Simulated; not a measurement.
# Geometry relaxation of Ni$_{11}$WSi$_{4}$ (part 1 of 5)

Ni$_{11}$WSi$_{4}$ (slab, 16 atoms in the cell), computed with DFT PBE+D3(BJ), scalar-relativistic, plane waves, PAW, spin-polarised.

The structure derives from an entry of the Crystallography Open Database. The input holds or restrains some coordinates. Forces given for the steps count only the free coordinates. It belongs to a series of runs on one base structure; here: W in place of Ni, atoms relaxed.

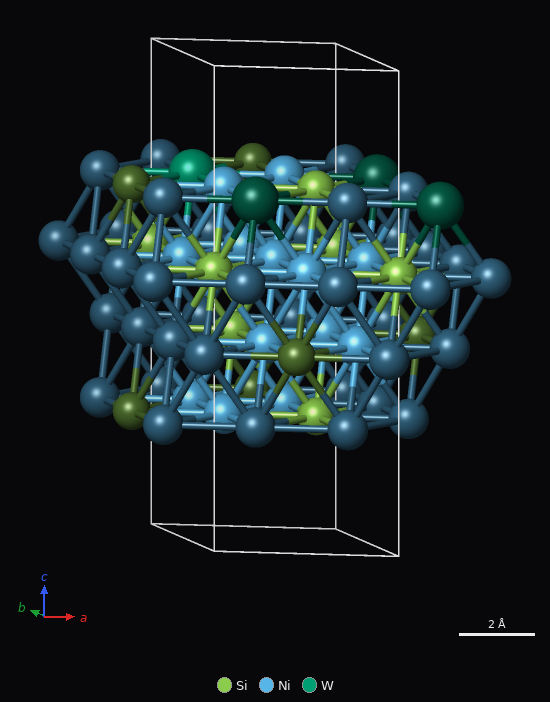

Fig. 1: The input geometry (ball-and-stick view of the cell of the calculation, with the vacuum cut short, seen slightly off an axis; neighbours outside the cell are drawn fainter). An atom can appear more than once, as a periodic image.

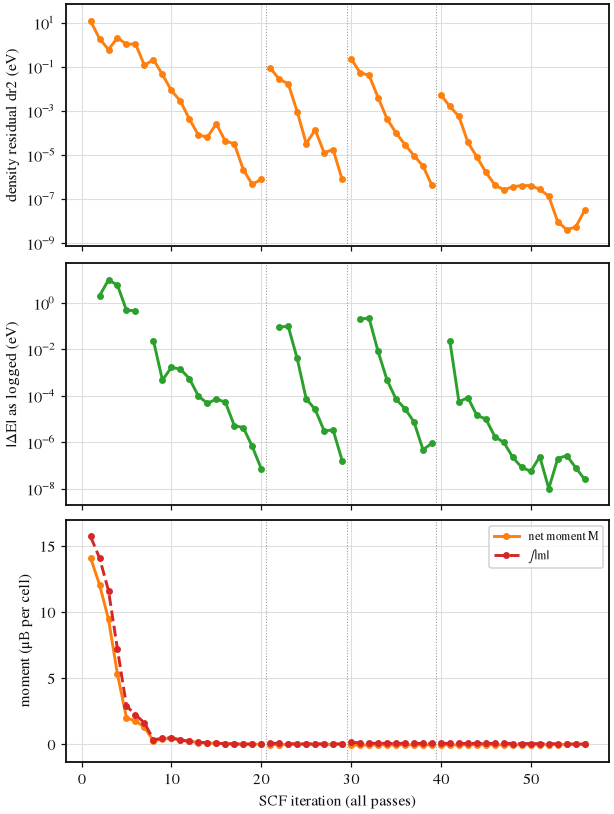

Fig. 2: Convergence of the self-consistent field: density residual dr2, size of the energy change and magnetic moment against the SCF iteration. The dotted lines part the SCF passes of the relaxation: geometry steps, rejected trials and re-solves on a re-selected basis. The passes take 20, 9, 10 and 17 iterations. The net moment goes from 14.1 to 0.0 μB per cell, and ∫|m| falls to zero.

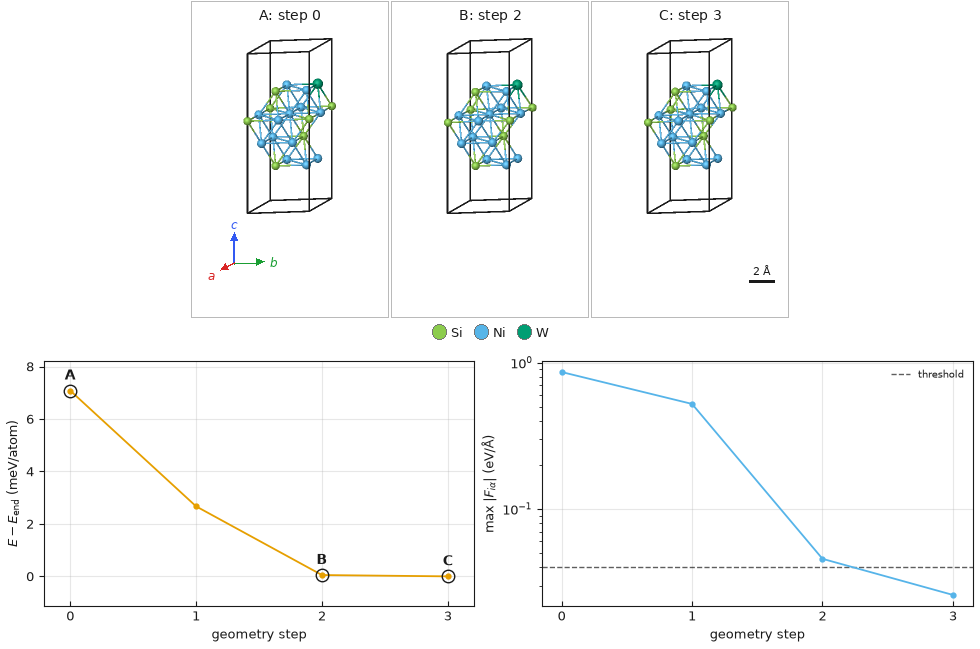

Fig. 3: Frames of the restrained relaxation (ball-and-stick view of the cell of the calculation, with the vacuum cut short, seen slightly off an axis) above the curves, on which the letters mark them (the first geometry is step 0 here and step 1 in the log).

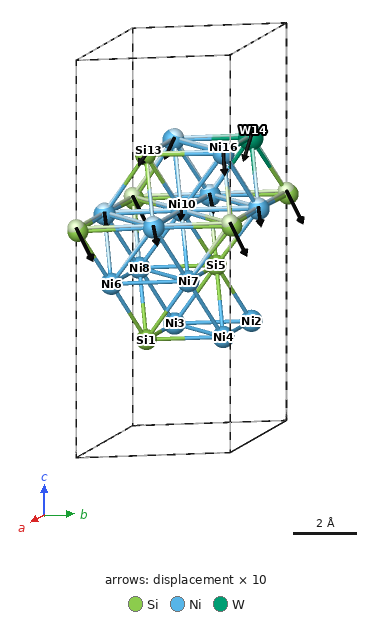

Fig. 4: Start (faint) and end (solid) with the displacements as black arrows, magnified 10 times (ball-and-stick view of the cell of the calculation, with the vacuum cut short, seen slightly off an axis). After 3 geometry steps the energy has fallen by 7.1 meV per atom. Largest force component: 0.86 eV/Å at the start, 0.026 eV/Å at the end. The largest move is that of Si9, 0.14 Å. By element the largest moves are Si 0.14 Å, W 0.09 Å, Ni 0.09 Å. The cell doesn't change. Distances before and after: Ni6–Si9 2.511 → 2.370 Å, Si9–W14 2.511 → 2.603 Å, Ni7–Si9 2.511 → 2.434 Å, Ni7–Ni12 2.511 → 2.444 Å. (Atoms are counted from 1 in the order of the input.)

These pictures come from the run below.

**Input file**
```yaml
crystal:
  lattice:
    - [5.02201378, 0.0, 0.0]
    - [-2.51100689, 4.34919151, 0.0]
    - [0.0, 0.0, 24.1506855044]
  atoms:
    - { symbol: Si, position: [0.66666667, 0.33333333, 0.3726602294] }
    - { symbol: Ni, position: [0.16666667, 0.83333333, 0.3726602294], spin: 2.0 }
    - { symbol: Ni, position: [0.16666667, 0.33333333, 0.3726602294], spin: 2.0 }
    - { symbol: Ni, position: [0.66666667, 0.83333333, 0.3726602294], spin: 2.0 }
    - { symbol: Si, position: [0.33333333, 0.66666667, 0.4575534098] }
    - { symbol: Ni, position: [0.83333333, 0.16666667, 0.4575534098], spin: 2.0 }
    - { symbol: Ni, position: [0.83333333, 0.66666667, 0.4575534098], spin: 2.0 }
    - { symbol: Ni, position: [0.33333333, 0.16666667, 0.4575534098], spin: 2.0 }
    - { symbol: Si, position: [0.0, 0.0, 0.5424465902] }
    - { symbol: Ni, position: [0.5, 0.5, 0.5424465902], spin: 2.0 }
    - { symbol: Ni, position: [0.5, 0.0, 0.5424465902], spin: 2.0 }
    - { symbol: Ni, position: [0.0, 0.5, 0.5424465902], spin: 2.0 }
    - { symbol: Si, position: [0.66666667, 0.33333333, 0.6273397706] }
    - { symbol: W, position: [0.16666667, 0.83333333, 0.6273397706], spin: 2.0 }
    - { symbol: Ni, position: [0.16666667, 0.33333333, 0.6273397706], spin: 2.0 }
    - { symbol: Ni, position: [0.66666667, 0.83333333, 0.6273397706], spin: 2.0 }
basis:
  ecutwfc: 420.0
  fft_grid_basis: typed
kpoints:
  mp_grid: { grid: [6, 6, 1] }
hamiltonian:
  xc: pbe
  dispersion: d3bj
  pseudopotentials: { kind: paw }
scf:
  occupations: { method: gaussian, width: 0.1 }
output:
  forces: true
  eigenvalues: true
  populations: true
efield:
  axis: 3
  dipole_correction: true
  ramp_width: 0.04
magnetization:
  spin_polarized: true
relax:
  adjacent_minimum: "off"
  f_tol: 0.04
  max_steps: 40
  constraints: [{ sites: [0, 1, 2, 3, 4, 5, 6, 7] }]
```

Command:
```bash
dft run input.yaml --threads 4 --pin off --max-ram 8847MiB --backend cpu --events-out ev --progress --plain --runs-dir out
```

**Log**
```
Engine: dft, aarch64-unknown-linux-gnu
Pseudopotentials: kind: paw
Pseudopotential: Si, paw, valence charge 4, recommended cutoff 420 eV (normal), Si.paw
Pseudopotential: Ni, paw, valence charge 18, recommended cutoff 420 eV (normal), Ni.paw
Pseudopotential: W, paw, valence charge 14, recommended cutoff 420 eV (normal), W.paw
Functional definition: PBE
  parameter kappa = 0.804
  parameter beta = 0.06672455060314922
  exchange = pbe_x(kappa = kappa, mu = beta*pi^2/3)
  correlation = pbe_c(beta = beta)
Crystal: 16 atoms, lattice volume = 527.492 Å³
Basis set: ecut = 420 eV, 10395 PW (Γ), exchange–correlation on 72×72×324 points (8 copies of the dense FFT grid, shifted against one another)
Bands: 152, of which v1, the nominal top of the filled ones, is band 114 counted from 1 (113 counted from 0)
Symmetry: 2 space group operations
k-points: 13 of 36 (time reversal used)
Non-local potential: Si, projectors of the file, l = 0: 2, l = 1: 2, l = 2: 2
Non-local potential: Ni, projectors of the file, l = 0: 3, l = 1: 2, l = 2: 3, l = 3: 1
Non-local potential: W, projectors of the file, l = 0: 3, l = 1: 2, l = 2: 2, l = 3: 1
PAW form: soft (Blöchl's): semilocal exchange-correlation on the pseudo side does not see the compensation charge
PAW one-centre angular grid: Si, 110 points (default); XC on 64 Gauss nodes
PAW one-centre angular grid: Ni, 590 points (default); XC on 64 Gauss nodes
PAW one-centre angular grid: W, 590 points (default); XC on 64 Gauss nodes
Initial density: superposition of atomic densities (neutral atoms: chi_scale 0, normalization atom)
Starting moments: Σ|m| = 24 μB on 12 of 16 sites
Initial wavefunctions: pseudopotential atomic-orbital guess
Functional: x = pbe(κ = 0.804, μ = 0.2195149727645171), c = pbe(β = 0.06672455060314922)
```

Cost: the PBE+D3(BJ) relaxation behind this (16 atoms in its input) took 9.6 min of wall time on 4 threads of Arm Neoverse V1, with a peak memory of 2.8 GiB. The host was shared, and the program was a development build.
